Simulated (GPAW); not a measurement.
# MnO2 (Pyrolusite, P4_2/mnm): the O K absorption edge

What does one-electron theory with a core hole give for the O K edge of MnO2 (Pyrolusite, P4_2/mnm)?

Program: GPAW 26.7.0. Level of theory: X-ray absorption from dipole matrix elements to empty bands, plane-wave PAW PBE. Results are calculated unless marked as measured.

## 1. The starting structure

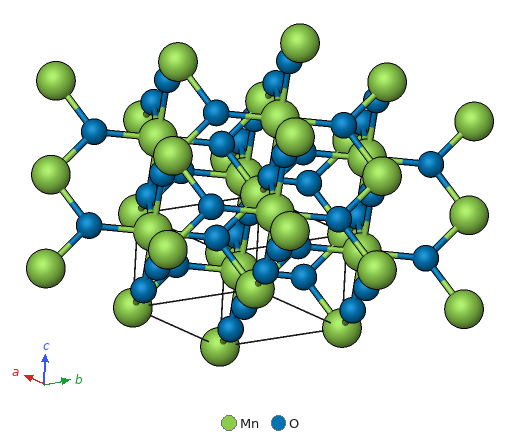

The starting structure, seen from a free direction (manganese green, oxygen blue). 2×2×2 cells are drawn. Some periodic images of atoms are drawn too.

As a file:

```cif
data_structure
_symmetry_space_group_name_H-M 'P 1'
_symmetry_Int_Tables_number 1
_cell_length_a 4.3983
_cell_length_b 4.3983
_cell_length_c 2.8730
_cell_angle_alpha 90.000
_cell_angle_beta 90.000
_cell_angle_gamma 90.000
_cell_volume 55.58
loop_
_atom_site_label
_atom_site_type_symbol
_atom_site_fract_x
_atom_site_fract_y
_atom_site_fract_z
_atom_site_occupancy
Mn1 Mn 0.50000 0.50000 0.50000 1
Mn2 Mn 0.00000 0.00000 0.00000 1
O3 O 0.80515 0.19485 0.50000 1
O4 O 0.69485 0.69485 0.00000 1
O5 O 0.19485 0.80515 0.50000 1
O6 O 0.30515 0.30515 0.00000 1
```

## 2. The field without a hole

A plain self-consistent run shows whether there is a gap and which moments survive; both decide the set-up of the core-hole run.

scf.py

```python
import numpy as np
from ase import Atoms
from ase.parallel import parprint, paropen
from gpaw import GPAW, PW, FermiDirac, Mixer, MixerDif, setup_paths
from gpaw.test import gen
setup_paths.insert(0, '.')
gen('O', name='nch1s', xcname='PBE', corehole=(1, 0, 0), write_xml=True)
from gpaw.mpi import world
world.barrier()

atoms = Atoms('Mn2O4',
    cell=[[4.3983, 0, 0],
     [0, 4.3983, 0],
     [0, 0, 2.873]],
    scaled_positions=[[0.5, 0.5, 0.5],
     [0, 0, 0],
     [0.80515, 0.19485, 0.5],
     [0.69485, 0.69485, 0],
     [0.19485, 0.80515, 0.5],
     [0.30515, 0.30515, 0]],
    magmoms=[4.0, 4.0, 0.0, 0.0, 0.0, 0.0],
    pbc=True)
atoms.calc = calc = GPAW(legacy_gpaw=True, mode=PW(500), xc='PBE', setups={2: 'nch1s'},
    kpts={'size': (6, 6, 9), 'gamma': True}, occupations=FermiDirac(0.05),
    charge=0, mixer=MixerDif(0.05, 8, 50), maxiter=150,
    convergence={'density': 0.0001}, txt='scf.txt')
energy = atoms.get_potential_energy() + calc.get_reference_energy()
ef = calc.get_fermi_level()
out = dict(energy=energy, fermi=ef, forces=atoms.get_forces().tolist(), magmoms=atoms.get_magnetic_moments().tolist())
parprint(f'all-electron energy {energy:.4f} eV, Fermi level {ef:.4f} eV')
ev = np.array([[calc.get_eigenvalues(k, s) for k in range(len(calc.get_ibz_k_points()))] for s in range(calc.get_number_of_spins())])
out['homo'], out['lumo'], out['counts'] = ev[ev < ef].max(), ev[ev > ef].min(), sorted(set((ev < ef).sum((0, 2)).tolist()))
out['filled'] = (ev[:, 0] < ef).sum(1).tolist()
import json
with paropen('out.json', 'w') as f:
    json.dump(out, f)
```

On the command line:

```sh
OMP_NUM_THREADS=1 mpirun -n 4 gpaw python scf.py
```

Numbers of over 12 decimals in the logs are rounded to 6 here.

Log:

```text
Input parameters:
  convergence: {density: 0.0001}
  kpts: {gamma: True,
         size: (6, 6, 9)}
  maxiter: 150
  mixer: {backend: pulay,
          beta: 0.05,
          method: difference,
          nmaxold: 8,
          weight: 50}
  mode: {ecut: 500.0,
         name: pw}
  occupations: {fixmagmom: False,
                name: fermi-dirac,
                width: 0.05}
  setups: {2: nch1s}
  xc: PBE

Initialize ...

[... PAW data sets ...]

Reference energy: -71191.585464  # eV

Spin-polarized calculation.
Initial magnetic moment: 8.000000

[... convergence settings ...]
Symmetries present (total): 4
  [... symmetry matrices ...]

324 k-points: 6 x 6 x 9 Monkhorst-Pack grid + [1/12,1/12,0.000000]
65 k-points in the irreducible part of the Brillouin zone
       k-points in crystal coordinates                weights
   0:     0.00000000    0.00000000    0.00000000          1/324
   1:     0.00000000    0.00000000    0.11111111          2/324
   2:     0.00000000    0.00000000    0.22222222          2/324
   3:     0.00000000    0.00000000    0.33333333          2/324
   4:     0.00000000    0.00000000    0.44444444          2/324
   5:     0.16666667   -0.16666667    0.00000000          2/324
   6:     0.16666667   -0.16666667    0.11111111          4/324
   7:     0.16666667   -0.16666667    0.22222222          4/324
   8:     0.16666667   -0.16666667    0.33333333          4/324
   9:     0.16666667   -0.16666667    0.44444444          4/324
          ...
  64:     0.50000000    0.50000000    0.44444444          2/324

Wave functions: Plane wave expansion
  Cutoff energy: 500.000 eV
  Number of coefficients (min, max): 1388, 1440
  Pulay-stress correction: 0.000000 eV/Ang^3 (de/decut=0.000000)
  Using FFTW library
  Wavefunction extrapolation:
    Improved wavefunction reuse through dual PAW basis

Occupation numbers: Fermi-Dirac:
  width: 0.0500  # eV

Eigensolver
   Davidson(niter=2)

Densities:
  Coarse grid: 24*24*15 grid
  Fine grid: 48*48*30 grid
  Total Charge: 0.000000

Density mixing:
  Method: difference
  Backend: pulay
  Linear mixing parameter: 0.05
  old densities: 8
  Width of damping distribution: 1.1
  Damping of long wavelength oscillations: 50

[... Hamiltonian set-up ...]
Number of atoms: 6
Number of atomic orbitals: 42
Number of bands in calculation: 42
Number of valence electrons: 54
Bands to converge: occupied

... initialized

Initializing position-dependent things.

Density initialized from atomic densities
Creating initial wave functions:
  42 bands from LCAO basis set

Positions:
   0 Mn     2.199150    2.199150    1.436500    ( 0.0000,  0.0000,  4.0000)
   1 Mn     0.000000    0.000000    0.000000    ( 0.0000,  0.0000,  4.0000)
   2 O      3.541291    0.857009    1.436500    ( 0.0000,  0.0000,  0.0000)
   3 O      3.056159    3.056159    0.000000    ( 0.0000,  0.0000,  0.0000)
   4 O      0.857009    3.541291    1.436500    ( 0.0000,  0.0000,  0.0000)
   5 O      1.342141    1.342141    0.000000    ( 0.0000,  0.0000,  0.0000)

Unit cell:
           periodic     x           y           z      points  spacing
  1. axis:    yes    4.398300    0.000000    0.000000    24     0.1833
  2. axis:    yes    0.000000    4.398300    0.000000    24     0.1833
  3. axis:    yes    0.000000    0.000000    2.873000    15     0.1915

  Lengths:   4.398300   4.398300   2.873000
  Angles:   90.000000  90.000000  90.000000

Effective grid spacing dv^(1/3) = 0.1860

iter:   1   -53.078368                   +8.0040
iter:   2   -51.435202   -1.24  -1.07    +6.6012
iter:   3   -48.274433   -1.05  -1.13    +5.9951
iter:   4   -48.343812   -2.47  -1.53    +6.0906
iter:   5   -48.741769   -2.32  -1.54    +6.0531
iter:   6   -48.584235   -2.50  -1.52    +5.8144
iter:   7   -48.024509   -1.96  -1.59    +5.7090
iter:   8   -48.014590   -2.87  -2.02    +5.6303
iter:   9   -47.732280   -2.61  -1.99    +5.2683
iter:  10   -48.079115   -2.37  -2.39    +5.9491
iter:  11   -48.093249   -2.51  -2.42    +6.2255
iter:  12   -48.073216c  -3.65  -2.36    +6.0541
iter:  13   -48.071544c  -4.49  -2.77    +6.0163
iter:  14   -48.070175c  -4.21  -3.05    +5.9990
iter:  15   -48.069081c  -4.97  -3.06    +6.0100
iter:  16   -48.070211c  -3.97  -3.13    +5.9877
iter:  17   -48.070242c  -5.94  -3.64    +5.9917
iter:  18   -48.070696c  -4.85  -3.68    +5.9918
[...]
iter:  27   -48.070233c  -6.10  -3.62    +5.9915
iter:  28   -48.070231c  -7.27  -3.97    +5.9915
iter:  29   -48.070235c  -6.85  -3.82    +5.9916
iter:  30   -48.070232c  -7.40  -4.01c   +5.9914
iter:  31   -48.070256c  -6.60  -4.08c   +5.9922
iter:  32   -48.070239c  -6.87  -4.26c   +5.9925
iter:  33   -48.070243c  -7.58c -4.39c   +5.9923

Converged after 33 iterations.

Dipole moment: (0.000000, -0.000000, -0.000000) |e|*Ang

Total magnetic moment: (0.000000, 0.000000, 5.992339)
Local magnetic moments:
   0 Mn ( 0.000000,  0.000000,  2.684387)
   1 Mn ( 0.000000,  0.000000,  2.684516)
   2 O  ( 0.000000,  0.000000,  0.073150)
   3 O  ( 0.000000,  0.000000,  0.073183)
   4 O  ( 0.000000,  0.000000,  0.073150)
   5 O  ( 0.000000,  0.000000,  0.073183)

Energy contributions relative to reference atoms: (reference = -71191.585464)

Kinetic:        +33.621670
Potential:      -35.159200
External:        +0.000000
XC:             -46.886587
Entropy (-ST):   -0.003067
Local:           +0.355408
SIC:             +0.000000
--------------------------
Free energy:    -48.071776
Extrapolated:   -48.070243

Spin contamination: 0.078731 electrons
Showing only first 2 kpts
                      Up                     Down
 Kpt  Band  Eigenvalues  Occupancy  Eigenvalues  Occupancy
  0    25      4.63715    1.00000      6.86504    0.00050
  0    26      5.10347    1.00000      6.98801    0.00004
  0    27      5.10355    1.00000      6.98940    0.00004
  0    28      5.65276    1.00000      7.18066    0.00000

  1    25      4.69208    1.00000      6.93383    0.00013
  1    26      5.35278    1.00000      7.07405    0.00001
  1    27      5.35312    1.00000      7.29755    0.00000
  1    28      5.49461    1.00000      7.29874    0.00000

Fermi level: 6.48508

No gap
No difference between direct/indirect transitions

Forces in eV/Ang:
  0 Mn   -0.00000    0.00000    0.00000
  1 Mn    0.00000   -0.00000    0.00000
  2 O    -0.06760    0.06760    0.00000
  3 O     0.06844    0.06844    0.00000
  4 O     0.06760   -0.06760    0.00000
  5 O    -0.06844   -0.06844    0.00000
Scalar-relativistic atomic PBE calculation for O (Oxygen, Z=8)
Core hole in 1s state (1s occupation: 2.0)
300 radial gridpoints.
|------------------------------------------------|
|------------------------------------------------|
[... the atom generator's iteration count ...]

Energy contributions:
-------------------------
Kinetic:      +74.889487
XC:            -8.275248
Potential:   -141.614183
-------------------------
Total:        -74.999944

state      eigenvalue         ekin         rmax
-----------------------------------------------
1s^2.0 :   -18.913699    29.145489        0.129
2s^2.0 :    -0.880545     3.220963        0.871
2p^4.0 :    -0.331818     2.539146        0.819
-----------------------------------------------
(units: Bohr and Hartree)

Generating PAW setup
Kinetic energy of the core from tauc = 58.337696
Cutoffs:
rc(s)=1.300
rc(p)=1.130
rc(d)=1.170
rc(vbar)=1.300
rc(comp)=1.260
rc(nct)=1.300

Kinetic energy of the core states: 58.290978
Charge: 0.0
Core electrons: 2.0
Valence electrons: 6.0
Pseudo-core charge: 0.000736
Shape function alpha=6.299
Pseudo-electron charge 5.680117
state    eigenvalue         norm
--------------------------------
2s(2) :    -0.880545     1.081993
*s    :     0.119455
2p(4) :    -0.331818     0.878848
*p    :     0.668182
*d    :     0.000000
--------------------------------

Diagonalizing with gridspacing h=0.050

state   all-electron     PAW
-------------------------------
2s:      -0.880545    -0.881653
2p:      -0.331818    -0.335594
*d:                    0.049820
*f:                    0.077145
-------------------------------
all-electron energy -71239.6557 eV, Fermi level 6.4851 eV
```

It took 75 s on 4 MPI ranks of Arm Neoverse V2, shared host; peak memory 0.26 GiB; 4.9 min of CPU time.

The mesh shows no gap, so the system is treated as a metal and the core electron is put at the Fermi level (neutral cell).

Site moments (μB): 2.68, 2.69, 0.07, 0.07, 0.07, 0.07.

## 3. Supercell without a hole, the energy reference

The photon energy needs a difference of total energies, so the cell and mesh of the coming hole run are first run without a hole.

scf.py: that of step 2 with these lines changed.

```diff
@@ -10,16 +10,34 @@
 
-atoms = Atoms('Mn2O4',
-    cell=[[4.3983, 0, 0],
-     [0, 4.3983, 0],
-     [0, 0, 2.873]],
-    scaled_positions=[[0.5, 0.5, 0.5],
+atoms = Atoms('Mn8O16',
+    cell=[[-4.3983, 4.3983, 0],
+     [-4.3983, -4.3983, 0],
+     [4.3983, 0, 5.746]],
+    scaled_positions=[[0.125, 0.625, 0.25],
+     [0.625, 0.125, 0.25],
+     [0.375, 0.875, 0.75],
+     [0.875, 0.375, 0.75],
      [0, 0, 0],
-     [0.80515, 0.19485, 0.5],
-     [0.69485, 0.69485, 0],
-     [0.19485, 0.80515, 0.5],
-     [0.30515, 0.30515, 0]],
-    magmoms=[4.0, 4.0, 0.0, 0.0, 0.0, 0.0],
+     [0.5, 0.5, 0],
+     [0.25, 0.25, 0.5],
+     [0.75, 0.75, 0.5],
+     [0.81985, 0.625, 0.25],
+     [0.31985, 0.125, 0.25],
+     [0.06985, 0.875, 0.75],
+     [0.56985, 0.375, 0.75],
+     [0, 0.30515, 0],
+     [0.5, 0.80515, 0],
+     [0.25, 0.55515, 0.5],
+     [0.75, 0.05515, 0.5],
+     [0.43015, 0.625, 0.25],
+     [0.93015, 0.125, 0.25],
+     [0.68015, 0.875, 0.75],
+     [0.18015, 0.375, 0.75],
+     [0, 0.69485, 0],
+     [0.5, 0.19485, 0],
+     [0.25, 0.94485, 0.5],
+     [0.75, 0.44485, 0.5]],
+    magmoms=[4.0, 4.0, 4.0, 4.0, 4.0, 4.0, 4.0, 4.0, 0.0, 0.0, 0.0, 0.0, 0.0, 0.0, 0.0, 0.0, 0.0, 0.0, 0.0, 0.0, 0.0, 0.0, 0.0, 0.0],
     pbc=True)
-atoms.calc = calc = GPAW(legacy_gpaw=True, mode=PW(500), xc='PBE', setups={2: 'nch1s'},
-    kpts={'size': (6, 6, 9), 'gamma': True}, occupations=FermiDirac(0.05),
+atoms.calc = calc = GPAW(legacy_gpaw=True, mode=PW(500), xc='PBE', setups={8: 'nch1s'},
+    kpts={'size': (3, 3, 3), 'gamma': True}, occupations=FermiDirac(0.1),
     charge=0, mixer=MixerDif(0.05, 8, 50), maxiter=150,
```

Log:

```text
Input parameters:
  convergence: {density: 0.0001}
  kpts: {gamma: True,
         size: (3, 3, 3)}
  maxiter: 150
  mixer: {backend: pulay,
          beta: 0.05,
          method: difference,
          nmaxold: 8,
          weight: 50}
  mode: {ecut: 500.0,
         name: pw}
  occupations: {fixmagmom: False,
                name: fermi-dirac,
                width: 0.1}
  setups: {8: nch1s}
  xc: PBE

Initialize ...

[...]
warnings.warn('Using symmetrized grid: ({},{},{}).\n'.format(*N_c))
<dir> UserWarning: Using symmetrized grid: (35,40,40).

  warnings.warn('Using symmetrized grid: ({},{},{}).\n'.format(*N_c))
<dir> UserWarning: Initial realspace grid (35,35,40) inconsistent with symmetries.
  warnings.warn(
<dir> UserWarning: Using symmetrized grid: (35,40,40).

  warnings.warn('Using symmetrized grid: ({},{},{}).\n'.format(*N_c))
all-electron energy -284958.5770 eV, Fermi level 6.5106 eV
[key lines of the parts left out:]
Converged after 20 iterations.
Dipole moment: (-0.000000, 0.000000, 0.000000) |e|*Ang
Free energy:   -192.303684
Fermi level: 6.51062
```

It took 4.4 min on 4 MPI ranks; peak memory 0.53 GiB; 17 min of CPU time.

Reference energy: -284958.577 eV with the cores included.

[end of part 1 of 2]

[Banner, clock and machine lines of the logs are left out without a mark of their own.]

[Logs are printed without paths, hosts, clocks, repeated set-up lines and the standing remarks that a program may print on its own settings, such as how far it seeks lower states.]

[Hosts, paths, dates, database ids (printed as entryN), source tags and the programs' standing remarks are cut or masked in the printed files.]

[Lists of maxima count a maximum above −3 eV only where it reaches 4 % of the highest in the window and stands out from its surroundings by 2 % of it (1.5 % where it reaches 55 %); shoulders and weaker maxima are passed over, and of the rest the first, up to two pre-edge ones and the few strongest are named.]
